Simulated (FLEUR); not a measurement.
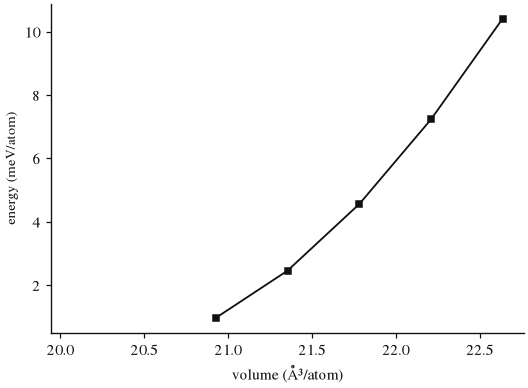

The plot gives the computed energy against volume for Li, space group Fm-3m (No. 225).

The given structure:
```
Li
1.0
     0.00000    2.20200    2.20200
     2.20200    0.00000    2.20200
     2.20200    2.20200    0.00000
Li
1
Direct
  0.00000 0.00000 0.00000
```

Method: all-electron LAPW DFT, no spin polarisation; energies at scaled volumes of the given cell, shape and fractions fixed, counted from the fit's minimum, third-order Birch-Murnaghan fit (FLEUR MaX-R8.1 (later development tree)). Level: PBE.

- k mesh: 10×10×10
- occupations: Fermi–Dirac
- smearing width: 0.05 eV
- potentials: all electron
- program settings: basis FLAPW, kmax 3.8 1/bohr

The points at volume 20.07 Å³/atom and 20.50 Å³/atom are left out of the plot. What values does the calculation give there?

```json
{"volume (Å³/atom)": "20.07", "energy (meV/atom)": "0.06"}
{"volume (Å³/atom)": "20.50", "energy (meV/atom)": "0.15"}
```
